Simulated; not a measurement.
## Single-point calculation of C$_{3}$H$_{3}$CuN$_{4}$ (charge −1)

C$_{3}$H$_{3}$CuN$_{4}$, charge −1, multiplicity 2, computed with UKS PBE0-D4/def2-TZVPD.

The geometry comes from this level: r2SCAN-D4/def2-SVPD.

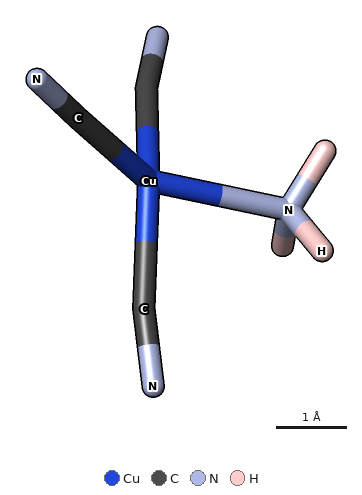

Figure 1. The structure (stick view, seen at a tilt). Sticks mark near contacts.

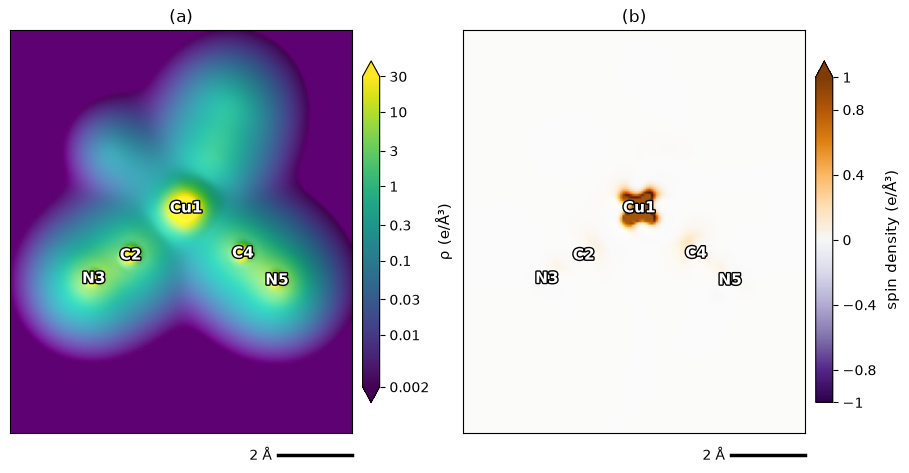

Figure 2. (a) total electron density; (b) spin density (α minus β) on the plane of atoms C2, Cu1 and C4. C–N (1.17 Å): ρ at the midpoint is about 3.6 e/Å³. C–Cu (1.95 Å): ρ at the midpoint is about 0.71 e/Å³. The unpaired spin (1 electron) lies mostly on Cu1 (about 0.6), C4 (about 0.1), C2 (about 0.1) and C6 (about 0.1), in electrons by Hirshfeld's partition.

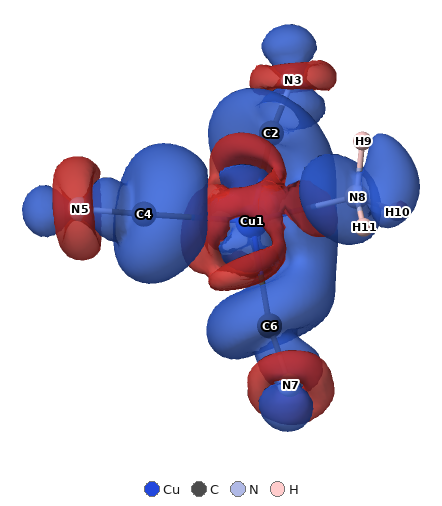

Figure 3. Isosurfaces of the spin density (α minus β) at +0.004 (blue) and −0.004 e/Å³ (red), seen at a tilt. The unpaired spin (1 electron) lies mostly on Cu1 (about 0.6), C4 (about 0.1), C2 (about 0.1) and C6 (about 0.1), in electrons by Hirshfeld's partition.

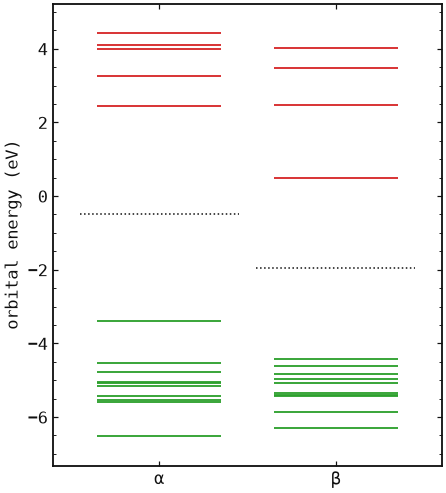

Figure 4. Orbital energies near the frontier for α and β spins; the dotted line parts filled from empty levels, and levels within 0.02 eV of each other stand side by side. α: highest filled −3.39 eV, lowest empty 2.43 eV, 5.82 eV apart; β: highest filled −4.42 eV, lowest empty 0.50 eV, 4.92 eV apart.

The input that produced these results follows, with the program's output.

The input
```yaml
crystal:
  periodic: [false, false, false]
  atoms:
    - {symbol: Cu, position_ang: [-0.004166, 0.560775, -0.237276]}
    - {symbol: C, position_ang: [1.889591, 0.304697, -0.672037]}
    - {symbol: N, position_ang: [2.993478, -0.031233, -0.877674]}
    - {symbol: C, position_ang: [0.007209, 2.393306, 0.425011]}
    - {symbol: N, position_ang: [0.012850, 3.480757, 0.859776]}
    - {symbol: C, position_ang: [-1.910232, 0.309019, -0.614937]}
    - {symbol: N, position_ang: [-3.020773, -0.024792, -0.785334]}
    - {symbol: N, position_ang: [0.005544, -1.494251, 0.423659]}
    - {symbol: H, position_ang: [0.834221, -1.712627, 0.972170]}
    - {symbol: H, position_ang: [0.034450, -2.052471, -0.426399]}
    - {symbol: H, position_ang: [-0.842192, -1.733180, 0.933021]}
basis:
  gaussian: {orbitals: def2-TZVPD, initial_orbitals: start.molden}
total_charge: -1
magnetization: {spin_polarized: true, initial_magnetization: 1}
hamiltonian: {xc: pbe0, dispersion: d4}
scf: {omitted_lower_state_checks: [starts]}
output: {orbitals: {seedname: orbitals}}
```

Command:
```bash
dft run in.yaml --threads 4 --pin off --events-out ev --progress --plain --max-ram 4787MiB
```

The program's output
```
Functional definition: PBE0
  name "PBE0"
  cite "Adamo & Barone, J. Chem. Phys. 110, 6158 (1999) doi:10.1063/1.478522"
  cite "Perdew, Burke & Ernzerhof, Phys. Rev. Lett. 77, 3865 (1996) doi:10.1103/PhysRevLett.77.3865"
  parent pbe
  parameter a = 0.25
  parameter kappa = 0.804
  parameter beta = 0.06672455060314922
  exchange = (1 - a)*pbe_x(kappa = kappa, mu = beta*pi^2/3) + a*exact_x
  correlation = pbe_c(beta = beta)
these checks for a lower state are left out or cut short: starts
1939 factors; their error is unknown
mean field evaluation 1: about -53741.4954 eV, gradient 1.3e2 eV
mean field evaluation 2: about -53747.5022 eV, gradient 6.4e0 eV
mean field evaluation 4: about -53747.9809 eV, gradient 1.6e-2 eV
mean field evaluation 8: about -53748.1156 eV, gradient 1.6e-5 eV
mean field -53748.11563551 eV, -1975.2068178237 hartree, gradient 1.6e-5 eV, S^2 0.755458; 0 other end points of the search recorded, 0 dependent functions left out
reference -53748.11568759 eV, -1975.2068197376 hartree; 40, 39 occupied and 294, 295 virtual orbitals, 1939 factors
Total energy: -53748.38566989 eV, -1975.2167414041 hartree
Checks for a lower state left out: starts
```

Results in brief

- outcome: converged
- total energy: −53748.3857 eV
- mean-field energy: −53748.1157 eV
- dispersion energy: −0.2700 eV
- ⟨S²⟩: 0.755
- SCF solution under orbital rotations: stable
- HOMO (either spin): −3.39 eV
- LUMO (either spin): 0.50 eV
- hardware: 4 threads of Arm Neoverse V2, 23 GiB of memory available, shared host
- wall time: 28 s (CPU time 1.8 min)
- peak memory: 1.4 GiB
